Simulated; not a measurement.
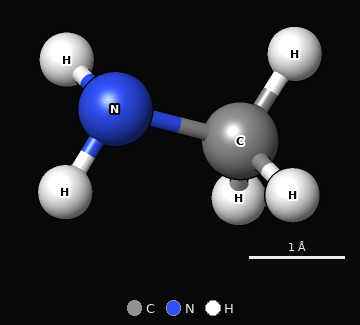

*The input geometry (ball-and-stick view, seen at a tilt).*

Geometry relaxation, with input and output: CH5N

System: CH5N.
Method: RKS PBE0-D4/def2-TZVP.

**Input**
```yaml
crystal:
  periodic: [false, false, false]
  atoms:
    - {symbol: C, position_ang: [-0.558383, 0.634181, 0.290604]}
    - {symbol: N, position_ang: [0.675813, -0.063809, 0.603733]}
    - {symbol: H, position_ang: [-1.305953, 0.022975, -0.236881]}
    - {symbol: H, position_ang: [-0.335205, 1.489403, -0.353424]}
    - {symbol: H, position_ang: [-1.016370, 1.027749, 1.205842]}
    - {symbol: H, position_ang: [1.027649, -0.479791, -0.265760]}
    - {symbol: H, position_ang: [0.462129, -0.863508, 1.189456]}
basis:
  gaussian: {orbitals: def2-TZVP}
hamiltonian: {xc: pbe0, dispersion: d4}
relax: {f_tol: 0.005, max_steps: 200}
```

Run on 4 threads of Intel Xeon, 31 GiB of memory available, shared host.

Launch command:
```bash
dft run in.yaml --threads 4 --pin off --events-out ev --progress --plain --max-ram 9574MiB
```

**Log**
```
Functional definition: PBE0
  name "PBE0"
  cite "Adamo & Barone, J. Chem. Phys. 110, 6158 (1999) doi:10.1063/1.478522"
  cite "Perdew, Burke & Ernzerhof, Phys. Rev. Lett. 77, 3865 (1996) doi:10.1103/PhysRevLett.77.3865"
  parent pbe
  parameter a = 0.25
  parameter kappa = 0.804
  parameter beta = 0.06672455060314922
  exchange = (1 - a)*pbe_x(kappa = kappa, mu = beta*pi^2/3) + a*exact_x
  correlation = pbe_c(beta = beta)
555 factors; their error is unknown
mean field evaluation 1: about -2599.9386 eV, gradient 5.5e1 eV
mean field evaluation 2: about -2595.5361 eV, gradient 7.0e1 eV
mean field evaluation 4: about -2606.2091 eV, gradient 2.8e0 eV
mean field evaluation 8: about -2606.2159 eV, gradient 3.5e-2 eV
mean field -2606.21586744 eV, -95.7766665718 hartree, gradient 3.0e-5 eV, S^2 0.000000; 0 other end points of the search recorded, 0 dependent functions left out
the calculation of the forces begins
reference -2606.21588976 eV, -95.7766673923 hartree; 9, 9 occupied and 83, 83 virtual orbitals, 555 factors
relax step   1: F+E_penalty+E_count = -2606.26192572 eV  Δ(F+E_penalty+E_count) = +0.000e0 eV  max|allowed force component| = 5.140e-1 eV/Å  Δτ_max = 0.0000 Å  (23 SCF iters, accepted)
these checks for a lower state are left out or cut short: starts, cluster_reference, orbital_swaps, neighbouring_geometries, increment
555 factors; their error is unknown
mean field evaluation 16: about -2606.2376 eV, gradient 5.3e-3 eV
mean field -2606.22891544 eV, -95.7771460769 hartree, gradient 2.0e-5 eV, S^2 0.000000; 0 other end points of the search recorded, 0 dependent functions left out
the calculation of the forces begins
reference -2606.22893790 eV, -95.7771469023 hartree; 9, 9 occupied and 83, 83 virtual orbitals, 555 factors
relax step   2: F+E_penalty+E_count = -2606.27493833 eV  Δ(F+E_penalty+E_count) = -1.301e-2 eV  max|allowed force component| = 2.433e-1 eV/Å  Δτ_max = 0.0287 Å  (28 SCF iters, accepted)
these checks for a lower state are left out or cut short: starts, cluster_reference, orbital_swaps, neighbouring_geometries, increment
555 factors; their error is unknown
mean field -2606.23268296 eV, -95.7772845308 hartree, gradient 1.9e-5 eV, S^2 0.000000; 0 other end points of the search recorded, 0 dependent functions left out
the calculation of the forces begins
reference -2606.23270556 eV, -95.7772853614 hartree; 9, 9 occupied and 83, 83 virtual orbitals, 555 factors
relax step   3: F+E_penalty+E_count = -2606.27868826 eV  Δ(F+E_penalty+E_count) = -3.750e-3 eV  max|allowed force component| = 5.230e-2 eV/Å  Δτ_max = 0.0241 Å  (27 SCF iters, accepted)
these checks for a lower state are left out or cut short: starts, cluster_reference, orbital_swaps, neighbouring_geometries, increment
555 factors; their error is unknown
mean field evaluation 32: about -2606.2328 eV, gradient 1.1e-4 eV
mean field -2606.23280783 eV, -95.7772891197 hartree, gradient 1.9e-5 eV, S^2 0.000000; 0 other end points of the search recorded, 0 dependent functions left out
the calculation of the forces begins
reference -2606.23283046 eV, -95.7772899515 hartree; 9, 9 occupied and 83, 83 virtual orbitals, 555 factors
relax step   4: F+E_penalty+E_count = -2606.27881664 eV  Δ(F+E_penalty+E_count) = -1.284e-4 eV  max|allowed force component| = 2.084e-2 eV/Å  Δτ_max = 0.0052 Å  (28 SCF iters, accepted)
these checks for a lower state are left out or cut short: starts, cluster_reference, orbital_swaps, neighbouring_geometries, increment
555 factors; their error is unknown
mean field -2606.23282016 eV, -95.7772895730 hartree, gradient 1.9e-5 eV, S^2 0.000000; 0 other end points of the search recorded, 0 dependent functions left out
the calculation of the forces begins
reference -2606.23284279 eV, -95.7772904046 hartree; 9, 9 occupied and 83, 83 virtual orbitals, 555 factors
relax step   5: F+E_penalty+E_count = -2606.27882846 eV  Δ(F+E_penalty+E_count) = -1.183e-5 eV  max|allowed force component| = 3.467e-3 eV/Å  Δτ_max = 0.0018 Å  (30 SCF iters, accepted)
```

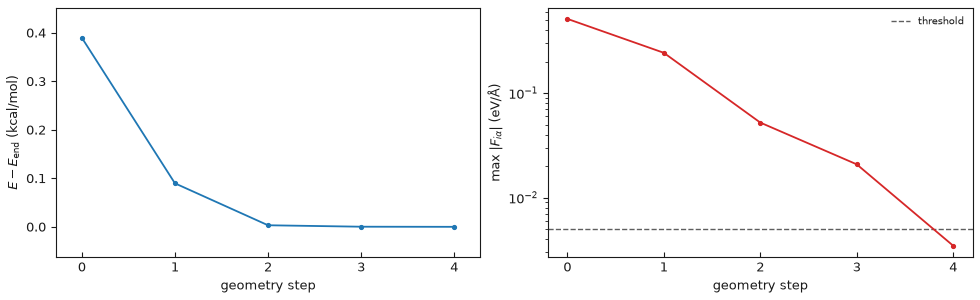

*Progress of the relaxation, step by step (the first geometry is step 0 here and step 1 in the log).*

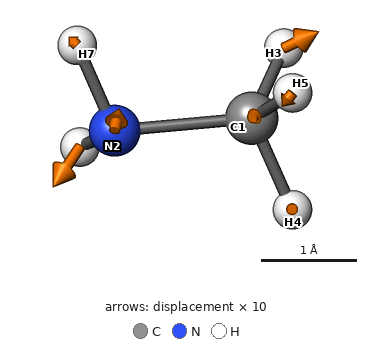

*The starting structure with the displacements as orange arrows, magnified 10 times (ball-and-stick view, seen at a tilt). The two geometries are laid on each other by the best rigid fit.*

H6 moves most after the best rigid fit: 0.058 Å. By element the largest moves are H 0.058 Å, N 0.031 Å, C 0.015 Å. Distances before and after: N2–H6 1.026 → 1.012 Å, C1–H5 1.096 → 1.092 Å. Among the angles that change: C1–N2–H6 107.7° → 110.6°, H6–N2–H7 104.0° → 106.8°. Over 4 geometry steps the energy falls by 0.39 kcal/mol. Largest force component: 0.51 eV/Å at the start, 0.0035 eV/Å at the end. (Atoms are counted from 1 in the order of the input.)

```
555 factors; their error is unknown
mean field -2606.23282016 eV, -95.7772895730 hartree, gradient 1.9e-5 eV, S^2 0.000000; 1 other end points of the search recorded, 0 dependent functions left out
the calculation of the forces begins
reference -2606.23284279 eV, -95.7772904046 hartree; 9, 9 occupied and 83, 83 virtual orbitals, 555 factors
Total energy: -2606.27885109 eV, -95.7789811784 hartree
Atom 0 at    -0.568381     0.630710     0.279900 Å, force    -0.001269     0.001248    -0.000442 eV/Å
Atom 1 at     0.656756    -0.085296     0.592239 Å, force    -0.001517     0.003467     0.000518 eV/Å
Atom 2 at    -1.346072     0.037292    -0.222951 Å, force     0.000927     0.000417     0.000620 eV/Å
Atom 3 at    -0.335477     1.484755    -0.360131 Å, force    -0.000199    -0.000073     0.000004 eV/Å
Atom 4 at    -0.998531     1.031135     1.200721 Å, force    -0.000141    -0.000159    -0.000214 eV/Å
Atom 5 at     1.077444    -0.455789    -0.250055 Å, force     0.002041    -0.001733    -0.002647 eV/Å
Atom 6 at     0.463942    -0.875607     1.193848 Å, force     0.000158    -0.003166     0.002162 eV/Å
Dipole moment:    -0.156753    -0.197234    -0.123953 e Å
```

**Trajectory as extended XYZ (Å, eV, eV/Å), 5 frames, from step=1 to step=5**
```
7
Properties=species:S:1:pos:R:3:forces:R:3 step=1 energy=-2606.26193
C    -0.5584    0.6342    0.2906   -0.1998   0.1819  -0.0873
N     0.6758   -0.0638    0.6037    0.1225  -0.4743  -0.5140
H    -1.3060    0.0230   -0.2369   -0.0674   0.0379   0.0918
H    -0.3352    1.4894   -0.3534   -0.0004   0.0175   0.0626
H    -1.0164    1.0277    1.2058    0.0820  -0.0773  -0.1140
H     1.0276   -0.4798   -0.2658    0.0155   0.2697   0.4384
H     0.4621   -0.8635    1.1895    0.0477   0.0446   0.1225
7
Properties=species:S:1:pos:R:3:forces:R:3 step=2 energy=-2606.27494
C    -0.5638    0.6332    0.2821   -0.0308   0.0485   0.0035
N     0.6696   -0.0736    0.5978   -0.0383  -0.2388  -0.2433
H    -1.3298    0.0321   -0.2299    0.0038   0.0086   0.0227
H    -0.3381    1.4925   -0.3547    0.0110  -0.0173   0.0172
H    -1.0072    1.0259    1.2010    0.0299  -0.0192  -0.0180
H     1.0540   -0.4739   -0.2560    0.0026   0.1397   0.1804
H     0.4649   -0.8689    1.1933    0.0218   0.0785   0.0376
7
Properties=species:S:1:pos:R:3:forces:R:3 step=3 energy=-2606.27869
C    -0.5682    0.6320    0.2797    0.0523  -0.0386   0.0121
N     0.6587   -0.0850    0.5909   -0.0359   0.0326  -0.0031
H    -1.3416    0.0365   -0.2247   -0.0331  -0.0031  -0.0139
H    -0.3370    1.4877   -0.3575    0.0096   0.0136  -0.0161
H    -1.0000    1.0288    1.2007   -0.0009   0.0007   0.0151
H     1.0739   -0.4608   -0.2520   -0.0016   0.0012   0.0088
H     0.4638   -0.8720    1.1964    0.0097  -0.0064  -0.0028
7
Properties=species:S:1:pos:R:3:forces:R:3 step=4 energy=-2606.27882
C    -0.5686    0.6307    0.2796   -0.0062   0.0120   0.0002
N     0.6564   -0.0850    0.5916    0.0169  -0.0208   0.0010
H    -1.3462    0.0378   -0.2238    0.0008   0.0002   0.0007
H    -0.3353    1.4855   -0.3597   -0.0043  -0.0061   0.0046
H    -0.9987    1.0302    1.2011    0.0011  -0.0013  -0.0075
H     1.0772   -0.4572   -0.2502   -0.0059   0.0070   0.0056
H     0.4650   -0.8748    1.1950   -0.0025   0.0090  -0.0046
7
Properties=species:S:1:pos:R:3:forces:R:3 step=5 energy=-2606.27883
C    -0.5684    0.6307    0.2799   -0.0013   0.0012  -0.0004
N     0.6568   -0.0853    0.5922   -0.0015   0.0035   0.0005
H    -1.3461    0.0373   -0.2230    0.0009   0.0004   0.0006
H    -0.3355    1.4848   -0.3601   -0.0002  -0.0001   0.0000
H    -0.9985    1.0311    1.2007   -0.0001  -0.0002  -0.0002
H     1.0774   -0.4558   -0.2501    0.0020  -0.0017  -0.0026
H     0.4639   -0.8756    1.1938    0.0002  -0.0032   0.0022
```

**Key numbers**

- outcome: converged
- total energy: −2606.2789 eV
- mean-field energy: −2606.2328 eV
- dispersion energy: −0.0460 eV
- SCF solution under orbital rotations: stable
- largest force (length of the vector) at the end: 0.004 eV/Å
- dipole moment: 1.35 D
- wall time: 1.6 s (CPU time 5 s)
- peak memory: 0.44 GiB
